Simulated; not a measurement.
**Single-point calculation, with input and output: CH6F2Si2**

- system: CH6F2Si2
- method: RHF-CCSD(T), frozen core/def2-TZVPP

The geometry comes from this level: PBE0-D4/def2-TZVP.

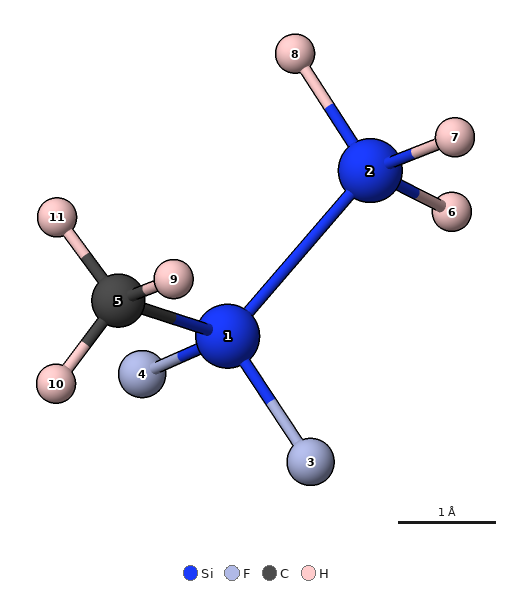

**Figure 1.** The input geometry (ball-and-stick view, seen at a tilt; atoms are numbered from 1 in the order of the input). Bond lengths as drawn: C–H 1.09 Å, C–Si 1.85 Å, F–Si 1.60 Å, H–Si 1.49 Å and Si–Si 2.34 Å.

**The input**
```yaml
crystal:
  periodic: [false, false, false]
  atoms:
    - {symbol: Si, position_ang: [-0.293968, 1.122434, -0.448069]}
    - {symbol: Si, position_ang: [1.757525, 0.086389, -0.911625]}
    - {symbol: F, position_ang: [-1.428334, -0.001920, -0.401615]}
    - {symbol: F, position_ang: [-0.667612, 2.075251, -1.675114]}
    - {symbol: C, position_ang: [-0.376939, 2.108806, 1.111144]}
    - {symbol: H, position_ang: [1.685888, -0.665663, -2.191123]}
    - {symbol: H, position_ang: [2.101067, -0.851020, 0.191358]}
    - {symbol: H, position_ang: [2.823861, 1.119477, -1.006939]}
    - {symbol: H, position_ang: [-0.176998, 1.476709, 1.979640]}
    - {symbol: H, position_ang: [-1.370517, 2.549800, 1.227011]}
    - {symbol: H, position_ang: [0.359001, 2.916297, 1.097679]}
basis:
  gaussian: {orbitals: def2-TZVPP}
correlation: {method: ccsd_t}
```

Machine: 4 CPU threads and a GPU, shared host.

Launched with:
```bash
dft run in.yaml --threads 4 --pin off --events-out ev --progress --plain --max-ram 46080MiB --backend cuda --devices 0, --max-vram 37GiB
```

**The program's output**
```
Functional definition: HF
  name "HF"
  cite "Fock, Z. Phys. 61, 126 (1930) doi:10.1007/BF01340294"
  parent pbe
  exchange = exact_x
  correlation = 0
1539 factors; integrals over basis functions are off by at most 1.1e-3 eV
mean field evaluation 1: about -22265.3166 eV, gradient 4.2e1 eV
mean field evaluation 2: about -22265.5360 eV, gradient 4.2e1 eV
mean field evaluation 4: about -22269.3099 eV, gradient 3.8e0 eV
mean field evaluation 8: about -22269.3860 eV, gradient 2.4e-1 eV
mean field evaluation 16: about -22269.3862 eV, gradient 1.4e-6 eV
mean field -22269.38624417 eV, -818.3848497411 hartree, gradient 1.4e-6 eV, S^2 0.000000; 0 other end points of the search recorded, 0 dependent functions left out
13 core orbitals not correlated: weight in the atoms' cores, before any rotation towards them, 1.000 or more for the frozen orbitals, at most 0.000 for the correlated occupied ones
reference -22269.38624417 eV, -818.3848497411 hartree; 16, 16 occupied and 232, 232 virtual orbitals, 1539 factors
second order -25.01840057 eV of doubles, -0.00000000 eV of singles
cycle   1  -25.54305662 eV  change   -5.2e-1 eV  update   1.1e-1
cycle   2  -26.12220597 eV  change   -5.8e-1 eV  update   3.2e-2
cycle   3  -26.25948550 eV  change   -1.4e-1 eV  update   1.7e-2
cycle   4  -26.24496571 eV  change    1.5e-2 eV  update   3.6e-3
cycle   5  -26.24287208 eV  change    2.1e-3 eV  update   1.5e-3
cycle   6  -26.24357673 eV  change   -7.0e-4 eV  update   4.4e-4
cycle   7  -26.24331950 eV  change    2.6e-4 eV  update   1.5e-4
cycle   8  -26.24324111 eV  change    7.8e-5 eV  update   4.3e-5
cycle   9  -26.24326043 eV  change   -1.9e-5 eV  update   1.6e-5
perturbative correction -0.82712765 eV, -0.0303963804 hartree
Total energy: -22296.45663224 eV, -819.3796681539 hartree
```

**Summary**

| quantity | value |
| --- | --- |
| outcome | converged |
| total energy | −22296.4566 eV |
| mean-field energy | −22269.3862 eV |
| CCSD correlation | −26.2433 eV |
| (T) correction | −0.8271 eV |
| T1 diagnostic | 0.012 |
| SCF solution under orbital rotations | stable |
| wall time | 2.7 s (CPU time 3 s) |
| peak memory | 0.9 GiB |

Hardware used: one NVIDIA H100 GPU, with 4 threads of AMD EPYC 7R13. The machine and GPU were shared, and the program was a development build.
